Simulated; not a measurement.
**Run report: PbTe, single-point calculation**

PbTe (Pm-3m, 2 atoms in the cell), computed with DFT PBE+D3(BJ), scalar-relativistic, plane waves, PAW, no spin polarisation.

The structure derives from a Materials Project entry. Figures and captions count atoms from 1; the log counts them from 0 in places.

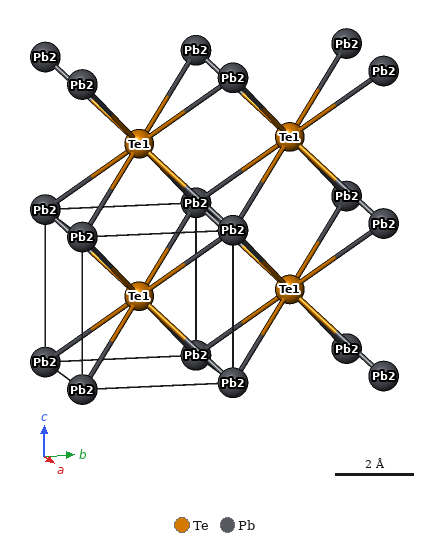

**Figure 1.** The structure (ball-and-stick view of the cell of the calculation, repeated 1 × 2 × 2, seen slightly off an axis; atoms are numbered from 1 in the order of the input). Near neighbours in the crystal (not all of them lie inside the picture): Te has 8 Pb at 3.45 Å; Pb has 8 Te at 3.45 Å.

## Input file
```yaml
crystal:
  lattice:
    - [3.9833703332, 0.0, 0.0]
    - [0.0, 3.9833703332, 0.0]
    - [0.0, 0.0, 3.9833703332]
  atoms:
    - { symbol: Te, position: [0.5, 0.5, 0.5] }
    - { symbol: Pb, position: [0.0, 0.0, 0.0] }
basis:
  ecutwfc: 420
  ecutrho_ratio: 4
kpoints:
  mp_grid: { grid: [8, 8, 8] }
hamiltonian:
  xc: pbe
  dispersion: d3bj
scf:
  occupations: { method: gaussian, width: 0.05 }
output:
  forces: true
  stress: true
  eigenvalues: true
```

Launched with:
```bash
dft run input.yaml --threads 1 --pin off --max-ram 2560MiB --backend cpu --events-out ev --progress --plain --runs-dir out
```

## Log
```
Engine: dft, aarch64-unknown-linux-gnu
Pseudopotentials: kind: paw
Pseudopotential: Te, paw, valence charge 16, recommended cutoff 420 eV (normal), Te.paw
Pseudopotential: Pb, paw, valence charge 14, recommended cutoff 420 eV (normal), Pb.paw
Functional definition: PBE
  parameter kappa = 0.804
  parameter beta = 0.06672455060314922
  exchange = pbe_x(kappa = kappa, mu = beta*pi^2/3)
  correlation = pbe_c(beta = beta)
Crystal: 2 atoms, lattice volume = 63.205 Å³
Basis set: ecut = 420 eV, 1237 PW (Γ), exchange–correlation on 54×54×54 points (8 copies of the dense FFT grid, shifted against one another)
Bands: 19, of which v1, the nominal top of the filled ones, is band 15 counted from 1 (14 counted from 0)
Symmetry: 48 space group operations
Space group: Pm-3m (ITA 221), of the structure as read, at distance tolerance 4.0e-5 Å
k-points: 35 of 512
Non-local potential: Te, projectors of the file, l = 0: 2, l = 1: 2, l = 2: 2, l = 3: 2
Non-local potential: Pb, projectors of the file, l = 0: 2, l = 1: 2, l = 2: 2, l = 3: 2
PAW form: soft (Blöchl's): semilocal exchange-correlation on the pseudo side does not see the compensation charge
PAW one-centre angular grid: Te, 590 points (default); XC on 64 Gauss nodes
PAW one-centre angular grid: Pb, 590 points (default); XC on 64 Gauss nodes
Initial density: superposition of atomic densities (neutral atoms: chi_scale 0, normalization atom), corrected by the library's trained network
Initial wavefunctions: pseudopotential atomic-orbital guess
Functional: x = pbe(κ = 0.804, μ = 0.2195149727645171), c = pbe(β = 0.06672455060314922)
SCF iter   1: F=—  HF=-18887.583563 eV  |F-HF|=—  |Δ(HF+E_count)|=         —  Δρ=7.74e-4  dr2=3.65e-4  ethr=1.77e-3  ⟨swp⟩=6.8  Hψ=3498  notcnv=0
preconditioner: auto → Resta (q_TF=auto, 2.410 Å⁻¹)  ε∞=3.0  [insulator: Δε(μ)=0.070 eV  Ē_g=14.731 eV  σ=0.050 eV  W_gap=0.61  n_scr=18 (ndim 8)  ℏωp=20.9 eV  f_vac=0.000  D(μ)=1.44/eV (n_scr^D=6)  ε∞_Penn≈3.0]
SCF iter   2: F=—  HF=-18887.582119 eV  |F-HF|=—  |Δ(HF+E_count)|=   1.44e-3  Δρ=4.55e-4  dr2=7.25e-5  ethr=1.22e-6  ⟨swp⟩=3.0  Hψ=1633  notcnv=0
SCF iter   3: F=—  HF=-18887.582228 eV  |F-HF|=—  |Δ(HF+E_count)|=   1.09e-4  Δρ=2.21e-4  dr2=1.52e-5  ethr=2.42e-7  ⟨swp⟩=2.0  Hψ=1018  notcnv=0
SCF iter   4: F=—  HF=-18887.582272 eV  |F-HF|=—  |Δ(HF+E_count)|=   4.41e-5  Δρ=5.31e-5  dr2=1.03e-6  ethr=5.06e-8  ⟨swp⟩=2.0  Hψ=1022  notcnv=0
iter 5 did not close the SCF: its close was put off for the readings that it lacked (scf_convergence_deferred on its scf_iter line)
SCF iter   5: F=-18887.582274 eV  HF=-18887.582274 eV  |F-HF|=1.21e-8  |Δ(HF+E_count)|=   2.27e-6  Δρ=5.10e-6  dr2=1.25e-8  ethr=3.43e-9  ⟨swp⟩=2.3  Hψ=904  notcnv=0
SCF iter   6: F=-18887.582274 eV  HF=-18887.582274 eV  |F-HF|=1.14e-9  |Δ(HF+E_count)|=   1.54e-8  Δρ=1.99e-6  dr2=1.97e-9  ethr=4.16e-11  ⟨swp⟩=3.6  Hψ=3026  notcnv=0
SCF 1 converged in 6 iterations: F = -18887.582274 eV  dr2 = 1.97e-9
  greatest PAW one-centre occupation: 0.998 electrons in one spin orbital (limit 2), on the Te atom at site 0 (counted from 0), in its partial waves of l = 2
SCF converged after 6 iterations
Free energy (F): -18887.582274 eV
Harris-Foulkes:  -18887.582274 eV  (|F-HF|=1.14e-9)
Internal energy: -18887.580412 eV  (E = F + TS)
E sigma→0 (E₀):  -18887.581343 eV
Entropy (-TS):   -0.001862 eV (-0.931 meV/atom)
Fermi energy:    9.850374 eV
--- Per-component energies (eV) ---
  E_band       = -289.093325
  E_kinetic    = 467.327931
  E_local      = -2182.127775  (includes V_loc(G=0)·N_el)
  E_nonlocal   = 39.546793
  E_hartree    = 1167.171756
  E_xc         = -345.209644
  E_vxc        = -236.627883  (∫ρ·V_xc dr)
  E_paw        = -15066.064207  (= ΣΔE_a)
  E_vpaw       = -711.557615  (= ΣTr[D̂ρ^β])
  E_aug_tail   = -0.000144  (compensation charges beyond the density's cutoff)
  E_ewald      = -2967.370237
  E_disp       = -0.854884  (pairwise vdW)
  E_smearing   = -0.001862  (= −TS)
  E_closure    = 0.000000  (closes the sum)
  Σ components = -18887.582274   (vs F -18887.582274, Δ=0.00e0)
--- Forces (eV/Å), atoms counted from 1 ---
  atom   1  Te     0.00000000    -0.00000000     0.00000000
  atom   2  Pb    -0.00000000     0.00000000    -0.00000000
  max |Σ_I F_I| component: 1.89e-29 eV/Å
--- Stress (GPa, compression-positive) ---
       -1.346955      -0.000000       0.000000
       -0.000000      -1.346955       0.000000
        0.000000       0.000000      -1.346955
  P = ⅓ Tr σ = -1.3470 GPa (-13.470 kbar)
--- Band table (eV; the first three rows and the last of 35) ---
  k-point 0: bands = ["-26.4679", "-26.4679", "-26.4658", "-26.4658", "-26.4658", "-7.3388", "-7.3388", "-7.2519", "-7.2519", "-7.2519", "-2.4125", "3.1047", "8.2413", "8.2413", "8.2413", "13.8385", "13.8385", "15.1653", "15.1653"]
  k-point 1: bands = ["-26.4679", "-26.4673", "-26.4660", "-26.4660", "-26.4658", "-7.3383", "-7.3282", "-7.2559", "-7.2559", "-7.2517", "-2.2857", "2.8355", "8.1330", "8.3833", "8.3833", "13.9511", "13.9520", "14.7552", "14.7552"]
  k-point 2: bands = ["-26.4678", "-26.4663", "-26.4663", "-26.4658", "-26.4658", "-7.3370", "-7.3026", "-7.2654", "-7.2654", "-7.2511", "-1.9194", "2.1133", "8.1506", "8.7863", "8.7863", "12.4571", "13.7664", "13.7664", "14.2862"]
  k-point 34: bands = ["-26.4677", "-26.4677", "-26.4677", "-26.4615", "-26.4615", "-7.3085", "-7.3085", "-7.3085", "-7.2208", "-7.2208", "0.1112", "2.6888", "7.3249", "7.3249", "7.3249", "8.7522", "8.7522", "8.7522", "23.5211"]
```

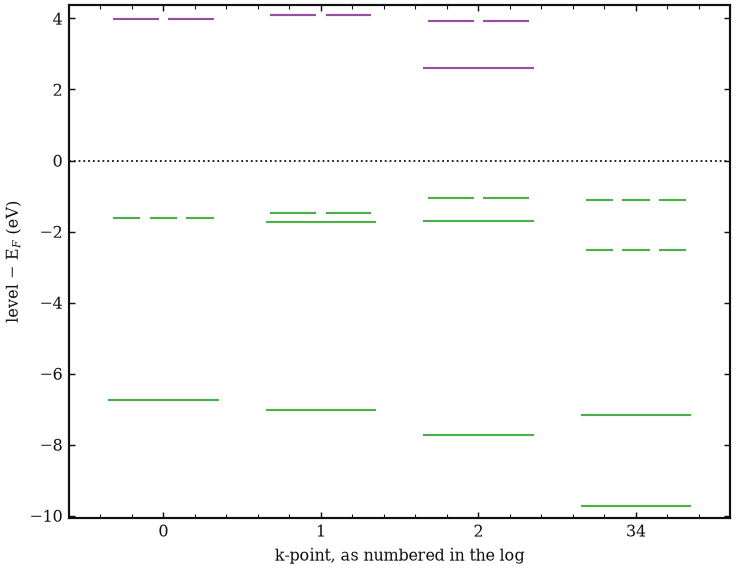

**Figure 2.** Kohn–Sham levels near the Fermi level (dotted) at the few k-points that the log prints; levels within 0.02 eV of each other stand side by side. The system is metallic on the full mesh.

## Summary

| quantity | value |
| --- | --- |
| outcome | converged |
| space group (tolerance 0.01 Å) | Pm-3m (221) |
| electrons treated | 30 |
| free energy | −18887.5823 eV |
| Fermi energy | 9.850 eV |
| gap on the k-point mesh | none (metallic) |
| pressure | −1.35 GPa |
| largest force (length of the vector) | under 0.001 eV/Å |
| hardware | 1 thread of Arm Neoverse V1, 24 GiB of memory available, shared host |
| wall time | 2.5 s |
| peak memory | 0.33 GiB |

Spin–orbit coupling is left out, which matters for Pb.
